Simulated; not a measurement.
# AlGe (quartet): correlated methods under varied settings at distance Ge1–Al2 = 2.169 Å

Aim: run AlGe (quartet) at one geometry under a spread of methods and options, and see what each costs and gives.

Computed with an electronic-structure code, Gaussian basis. Level: the settings change from run to run.

15 further runs of the same task are left out: 13 that didn't finish, 2 set aside as unsound or not needed.

## Step 1: What is computed

The geometry derives from a PBE0/def2-TZVP stationary point (not a proven minimum). One bond is set to the value named and the two fragments are kept rigid. No spin-orbit coupling is included. The filled d shell of Ge may be among the frozen orbitals whatever the setting's name suggests; the logs give the count.

2 atoms, charge 0, spin multiplicity 4.

Atoms are counted from 1 here; the program's logs count them from 0.

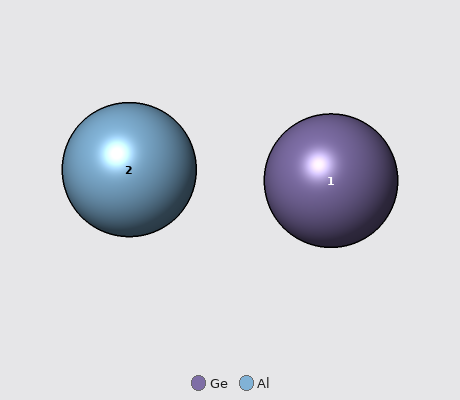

The geometry (germanium purple, aluminium light blue); atoms are numbered from 1 in the order of the file.

As a file:

```xyz
2
charge 0, multiplicity 4
Ge    0.00000    0.00000    0.00000
Al    0.00000    0.00000    2.16900
```

## Step 2: NEVPT2(5,8)/cc-pVDZ

File in.yaml:

```yaml
crystal:
  periodic: [false, false, false]
  atoms:
    - {symbol: Ge, position_ang: [0.000000, 0.000000, 0.000000]}
    - {symbol: Al, position_ang: [0.000000, 0.000000, 2.169000]}
basis:
  gaussian: {orbitals: cc-pVDZ, fitting: {mean_field: def2-universal-jkfit}, point_charges: [{charge: -0.50, position_ang: [3.566, 0.451, -0.929]}]}
magnetization: {spin_polarized: false, initial_magnetization: 3}
correlation: {method: sc_nevpt2, electrons: outside_noble_gas, active_space: {window: {electrons: 5, orbitals: 8}}}
accuracy: high
```

Run with:

```bash
$ dft run in.yaml --threads 1 --pin off --events-out ev --progress --plain --max-ram 2393MiB
```

Output:

```text
Functional definition: HF
  name "HF"
  cite "Fock, Z. Phys. 61, 126 (1930) doi:10.1007/BF01340294"
  parent pbe
  exchange = exact_x
  correlation = 0
394 factors; integrals over basis functions are off by at most 5.0e-2 eV
mean field evaluation 1: about -63053.8397 eV, gradient 4.3e0 eV
mean field evaluation 2: about -63054.0627 eV, gradient 1.8e0 eV
mean field evaluation 4: about -63054.0962 eV, gradient 2.5e-1 eV
mean field evaluation 8: about -63054.1035 eV, gradient 1.3e-8 eV
mean field evaluation 16: about -63054.0988 eV, gradient 4.2e-1 eV
mean field -63054.10350279 eV, -2317.1955641211 hartree, gradient 1.3e-8 eV, S^2 3.750000; 2 other end points of the search recorded, 0 dependent functions left out
reference -63054.10350279 eV, -2317.1955641211 hartree; 24, 21 occupied and 21, 24 virtual orbitals, 394 factors
state -63055.28077133 eV, -2317.2388279422 hartree
state -63055.28077133 eV, -2317.2388279422 hartree; corrected -63057.19104815 eV, -2317.3090293202 hartree
Total energy: -63057.19104815 eV, -2317.3090293202 hartree
```

Wall time 10 s (1 thread of Arm Neoverse V1, shared host).

From the report: 560 determinants; active occupations 1.90, 1.01, 0.99, 0.99, 0.05, 0.05, 0.02, 0.01.

## Step 3: BCCD(T)/def2-SVP

File in.yaml:

```yaml
crystal:
  periodic: [false, false, false]
  atoms:
    - {symbol: Ge, position_ang: [0.000000, 0.000000, 0.000000]}
    - {symbol: Al, position_ang: [0.000000, 0.000000, 2.169000]}
basis:
  gaussian: {orbitals: def2-SVP}
magnetization: {spin_polarized: true, initial_magnetization: 3}
hamiltonian: {xc: {name: PBE0}}
correlation: {method: bccd_t, electrons: valence}
scf: {lower_state_search: light}
output: {forces: true}
```

Same command.

Output (excerpt; [...] marks lines left out):

```text
Functional definition: PBE0
  name "PBE0"
  cite "Adamo & Barone, J. Chem. Phys. 110, 6158 (1999) doi:10.1063/1.478522"
  cite "Perdew, Burke & Ernzerhof, Phys. Rev. Lett. 77, 3865 (1996) doi:10.1103/PhysRevLett.77.3865"
  parent pbe
[...]
473 factors; integrals over basis functions are off by at most 7.7e-4 eV
[...]
mean field -63093.26006985 eV, -2318.6345414192 hartree, gradient 2.1e-6 eV, S^2 3.752667; 0 other end points of the search recorded, 0 dependent functions left out
14 core orbitals not correlated: weight in the atoms' cores, before any rotation towards them, 1.000 or more for the frozen orbitals, at most 0.000 for the correlated occupied ones
reference -63045.28562454 eV, -2316.8715130725 hartree; 10, 7 occupied and 26, 29 virtual orbitals, 473 factors
second order -6.59425412 eV of doubles, -0.22103907 eV of singles
cycle   1  -6.53241585 eV  change    2.7e-1 eV  update   8.4e-2
[...]
cycle  14  -6.87012629 eV  change    4.8e-7 eV  update   7.9e-7
perturbative correction -0.28641762 eV, -0.0105256534 hartree
[...]
Total energy: -63052.44216845 eV, -2317.1345112102 hartree
Atom 0 at     0.000000     0.000000     0.000000 Å, force    -0.000000    -0.000000    -4.051455 eV/Å
Atom 1 at     0.000000     0.000000     2.169000 Å, force     0.000000     0.000000     4.051455 eV/Å
Dipole moment:     0.000000     0.000000     0.150607 e Å
```

It took 9 s on 1 thread of Arm Neoverse V1, shared host.

From the report: ⟨S²⟩ of the determinant 3.753 (pure quartet: 3.75); correlation -7.1565 eV; largest double amplitude 0.09.

## Step 4: HF/aug-cc-pVDZ

File in.yaml:

```yaml
crystal:
  periodic: [false, false, false]
  atoms:
    - {symbol: Ge, position_ang: [0.000000, 0.000000, 0.000000]}
    - {symbol: Al, position_ang: [0.000000, 0.000000, 2.169000]}
basis:
  gaussian: {orbitals: aug-cc-pVDZ, point_charges: [{charge: -1.00, position_ang: [4.013, -0.668, 0.342]}]}
magnetization: {spin_polarized: false, initial_magnetization: 3}
hamiltonian: {xc: hf}
output: {orbitals: {seedname: orbitals}}
```

The command is unchanged.

Output:

```text
Functional definition: HF
  name "HF"
  cite "Fock, Z. Phys. 61, 126 (1930) doi:10.1007/BF01340294"
  parent pbe
  exchange = exact_x
  correlation = 0
683 factors; integrals over basis functions are off by at most 8.7e-4 eV
mean field evaluation 1: about -63053.9688 eV, gradient 4.9e0 eV
mean field evaluation 2: about -63053.9695 eV, gradient 4.9e0 eV
mean field evaluation 4: about -63054.3288 eV, gradient 7.1e-1 eV
mean field evaluation 8: about -63054.3430 eV, gradient 3.7e-2 eV
mean field evaluation 16: about -63046.2829 eV, gradient 1.8e1 eV
mean field evaluation 32: about -63054.1791 eV, gradient 1.1e0 eV
mean field -63054.34297440 eV, -2317.2043645404 hartree, gradient 2.4e-5 eV, S^2 3.750000; 0 other end points of the search recorded, 0 dependent functions left out
reference -63054.34297440 eV, -2317.2043645404 hartree; 24, 21 occupied and 39, 42 virtual orbitals, 683 factors
Total energy: -63054.34297440 eV, -2317.2043645404 hartree
```

Wall time 1.6 s (1 thread of Arm Neoverse V1, shared host).

## Step 5: CCSDT(Q) on UHF/STO-3G

File in.yaml:

```yaml
crystal:
  periodic: [false, false, false]
  atoms:
    - {symbol: Ge, position_ang: [0.000000, 0.000000, 0.000000]}
    - {symbol: Al, position_ang: [0.000000, 0.000000, 2.169000]}
basis:
  gaussian: {orbitals: STO-3G}
magnetization: {spin_polarized: true, initial_magnetization: 3}
correlation: {method: ccsdt_q, electrons: outside_noble_gas}
output: {forces: true}
```

Launched as before.

Output (excerpt; [...] marks lines left out):

```text
Functional definition: HF
  name "HF"
  cite "Fock, Z. Phys. 61, 126 (1930) doi:10.1007/BF01340294"
  parent pbe
[...]
360 factors; integrals over basis functions are off by at most 3.4e-8 eV
[...]
mean field -62331.36696764 eV, -2290.6354863427 hartree, gradient 1.4e-6 eV, S^2 3.758777; 1 other end points of the search recorded, 0 dependent functions left out
19 core orbitals not correlated, not the lowest: weight in the atoms' cores, before any rotation towards them, 0.718 or more for the frozen orbitals, at most 0.268 for the correlated occupied ones
reference -62331.36696764 eV, -2290.6354863427 hartree; 5, 2 occupied and 3, 6 virtual orbitals, 360 factors
second order -0.82867091 eV of doubles, -0.00000000 eV of singles
cycle   1  -1.10158085 eV  change   -2.7e-1 eV  update   7.3e-2
[...]
cycle  13  -1.40029062 eV  change    7.6e-8 eV  update   3.6e-7
perturbative correction -0.00183855 eV, -0.0000675656 hartree
[...]
Total energy: -62332.76909681 eV, -2290.6870136393 hartree
Atom 0 at     0.000000     0.000000     0.000000 Å, force     0.000000    -0.000000    -2.145387 eV/Å
Atom 1 at     0.000000     0.000000     2.169000 Å, force     0.000000     0.000000     2.145387 eV/Å
Dipole moment:    -0.000000    -0.000000     0.585218 e Å
```

Run time: 2.8 s. Hardware: 1 thread of Arm Neoverse V1, shared host.

From the report: ⟨S²⟩ of the determinant 3.759 (pure quartet: 3.75); correlation -1.4021 eV; T1 0.032; largest double amplitude 0.11.

## Step 6: CCSDT on UHF/6-31G*

File in.yaml:

```yaml
crystal:
  periodic: [false, false, false]
  atoms:
    - {symbol: Ge, position_ang: [0.000000, 0.000000, 0.000000]}
    - {symbol: Al, position_ang: [0.000000, 0.000000, 2.169000]}
basis:
  gaussian: {orbitals: "6-31G*"}
magnetization: {spin_polarized: true, initial_magnetization: 3}
correlation: {method: ccsdt, electrons: outside_noble_gas}
accuracy: high
scf: {lower_state_search: full}
```

The command is unchanged.

Output (excerpt; [...] marks lines left out):

```text
Functional definition: HF
  name "HF"
  cite "Fock, Z. Phys. 61, 126 (1930) doi:10.1007/BF01340294"
  parent pbe
[...]
859 factors; integrals over basis functions are off by at most 4.0e-9 eV
[...]
mean field -63046.83001958 eV, -2316.9282685435 hartree, gradient 1.5e-8 eV, S^2 3.765272; 11 other end points of the search recorded, 0 dependent functions left out
determinant -63046.83001958 eV, -2316.9282685435 hartree, with singles and doubles -63050.11972207 eV, -2317.0491628799 hartree
determinant -63044.61230147 eV, -2316.8467689059 hartree, with singles and doubles -63047.58933772 eV, -2316.9561729704 hartree
19 core orbitals not correlated: weight in the atoms' cores, before any rotation towards them, 1.000 or more for the frozen orbitals, at most 0.000 for the correlated occupied ones
reference -63046.83001958 eV, -2316.9282685435 hartree; 5, 2 occupied and 30, 33 virtual orbitals, 859 factors
second order -2.58703263 eV of doubles, -0.00000000 eV of singles
cycle   1  -3.05997308 eV  change   -4.7e-1 eV  update   8.4e-2
[...]
cycle  24  -3.45607308 eV  change   6.3e-10 eV  update  7.6e-10
Total energy: -63050.28609267 eV, -2317.0552768867 hartree
```

Wall time 16 s (1 thread of Arm Neoverse V1, shared host).

From the report: ⟨S²⟩ of the determinant 3.765 (pure quartet: 3.75); correlation -3.4561 eV; T1 0.026; largest double amplitude 0.10.

## Step 7: All runs side by side

```
                                      level         correlated  functions  energy (eV)   time
NEVPT2(5,8)/cc-pVDZ (beside a point charge)  outside noble gas         45  -63057.1910   10 s
        BCCD(T)/def2-SVP (on PBE0 orbitals)            valence         50  -63052.4422    9 s
     HF/aug-cc-pVDZ (beside a point charge)                            63  -63054.3430  1.6 s
                     CCSDT(Q) on UHF/STO-3G  outside noble gas         27  -62332.7691  2.8 s
                        CCSDT on UHF/6-31G*  outside noble gas         54  -63050.2861   16 s
```

## Step 8: What came out

| quantity | value |
| --- | --- |
| runs | 5 |
| quickest | HF/aug-cc-pVDZ (beside a point charge), 1.6 s |
| slowest | CCSDT on UHF/6-31G*, 16 s |

What this shows: Total energies in different bases, with other cores or another treatment of relativity can't be set against each other. CCSDT on UHF/6-31G* took 10 times as long as HF/aug-cc-pVDZ (beside a point charge); the jobs differ in more than the method.
